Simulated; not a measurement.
# Magnetic order in a calculation of MnH₂O₂

MnH₂O₂, monoclinic, space group Cm (No. 8). Collinear spins, r²SCAN+U. Arrows show the moments; their direction in space is only a way to draw them. Other atoms are drawn small. Thin lines mark a cell that repeats in the calculation.

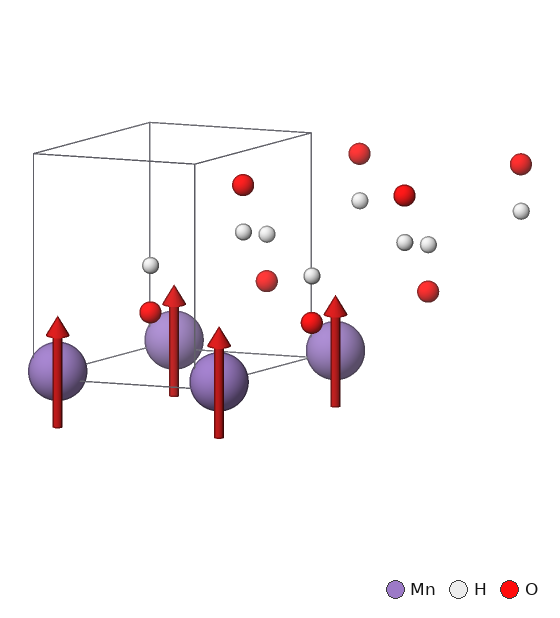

The Mn atoms carry 4.30 μB each, as the program attributes them to the atoms. The cell that ran holds one such atom, so the moments of all Mn atoms are parallel by construction. Whether this order is the lowest in energy takes runs of other orders to tell.

Measured cost: 33 s on 4 threads of Arm Neoverse V1, shared host (SCF, r2SCAN+U, spin-polarised, MnH2O2, 5 atoms, k-mesh 10×10×6, cutoff 500 eV).
